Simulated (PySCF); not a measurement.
**CCSD(T)/STO-6G run of HCN (hydrogen cyanide)**

Aim: the vertical ionisation energy of HCN (hydrogen cyanide) at CCSD(T)/STO-6G, from 2 runs. The job is set up through a Python script.

The calculation is run with PySCF 2.14.0.

20 further runs of the same task are left out: 10 that didn't finish, 10 set aside as unsound or not needed.

**The experiment to reproduce.**

NIST CCCBDB quotes, for the gas: vertical ionisation energy 13.61 eV.

How close the calculation comes is told below.

## (1) The structure to begin with

The species is HCN (3 atoms), meant as a singlet with charge 0. SMILES: `C#N`. Geometry: relaxed at PBE0-D4/def2-TZVP.

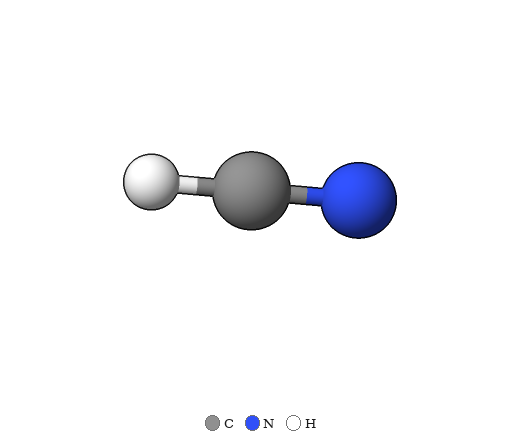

Viewed from a chosen angle; carbon grey, nitrogen blue, hydrogen white.

## (2) A single-point energy at CCSD(T)/STO-6G

The input, mol.xyz:

```xyz
3

C     -0.005600    -0.024400    -0.005600
N      0.252000     1.061000     0.255200
H     -0.246400    -1.036600    -0.249500
```

The input, calc.py:

```python
# C#N
from pyscf import gto, scf, cc

mol = gto.M(
    atom='mol.xyz',
    basis='sto-6g',
    charge=0,
    spin=0,
    verbose=3,
    max_memory=1860,
)

mf = scf.RHF(mol)
mf.conv_tol = 1e-10
mf.kernel()
if not mf.converged:
    mf = mf.newton().run(mf.mo_coeff, mf.mo_occ)

mycc = cc.CCSD(mf, frozen=2)
mycc.kernel()
e_t = mycc.ccsd_t()
etot = mycc.e_tot + e_t
print(f'total energy: {etot:.8f} hartree')
```

Started as:

```
OMP_NUM_THREADS=1 python calc.py
```

Log:

```text
converged SCF energy = -92.5733329373296
E(CCSD) = -92.73511663018479  E_corr = -0.1617836928552055
CCSD(T) correction = -0.00124187772848477
total energy: -92.73635851 hartree
```

Wall time 0.72 s (1 thread of Arm Neoverse V1, shared host); peak memory 0.1 GiB.

## (3) The doublet cation at the same level

The input, calc.py:

```python
from pyscf import gto, scf, cc

mol = gto.M(
    atom=[
    ('C', (-0.005600, -0.024400, -0.005600)),
    ('N', (0.252000, 1.061000, 0.255200)),
    ('H', (-0.246400, -1.036600, -0.249500)),
],
    max_memory=1860,
    verbose=3,
    charge=1,
    basis='sto-6g',
    spin=1,
)

mf = scf.UHF(mol)
mf.conv_tol = 1e-10
mf.kernel()
if not mf.converged:
    mf = mf.newton().run(mf.mo_coeff, mf.mo_occ)

mycc = cc.CCSD(mf, frozen=2)
mycc.kernel()
e_t = mycc.ccsd_t()
etot = mycc.e_tot + e_t
print('E = %.10f Eh' % etot)
```

Started as:

```
OMP_NUM_THREADS=1 python calc.py
```

Log:

```text
converged SCF energy = -92.14076308222  <S^2> = 0.75319312  2S+1 = 2.0031906
E(UCCSD) = -92.26352644265  E_corr = -0.1227633604299584
UCCSD(T) correction = -0.00170240454660838
E = -92.2652288472 Eh
```

It took 0.8 s on 1 thread of Arm Neoverse V1, shared host; peak memory 0.1 GiB.

## (4) Summary of results

Level: CCSD(T)/STO-6G, 2 core orbitals frozen.

| quantity | value |
| --- | --- |
| singlet HCN: total energy | -92.73636 Eh |
| singlet HCN: dipole moment (Hartree–Fock density) | 2.47 D |
| singlet HCN: HOMO energy (Hartree–Fock orbitals) | -12.24 eV |
| singlet HCN: LUMO energy (Hartree–Fock orbitals) | 9.34 eV |
| singlet HCN: HOMO–LUMO gap (Hartree–Fock orbitals) | 21.58 eV |
| singlet HCN: correlation energy (2 core orbitals frozen) | -163.0 mEh |
| singlet HCN: (T) correction | -1.24 mEh |
| singlet HCN: T1 diagnostic | 0.005 |
| doublet cation: total energy | -92.26523 Eh |
| doublet cation: HOMO energy (Hartree–Fock orbitals) (highest over α and β) | -24.63 eV |
| doublet cation: LUMO energy (Hartree–Fock orbitals) (lowest over α and β) | -11.35 eV |
| doublet cation: correlation energy (2 core orbitals frozen) | -124.5 mEh |
| doublet cation: (T) correction | -1.70 mEh |
| doublet cation: ⟨S²⟩ of the reference determinant | 0.753 |
| doublet cation: T1 diagnostic | 0.011 |
| vertical ionisation energy (to the doublet cation) | 12.820 eV |

The vertical ionisation energy comes to 12.82 eV (1237 kJ/mol). The measured vertical value is 13.61 eV (NIST CCCBDB): this level is 0.79 eV (6 %) too low. In a minimal basis such a difference can be off by several eV, whatever the method. Mulliken charges (singlet HCN) of the mean-field density run from -0.17 on N2 to +0.15 on H3; they depend strongly on the basis. The triples (singlet HCN) make up 0.8 % of the correlation energy. The triples (doublet cation) make up 1.4 % of the correlation energy.
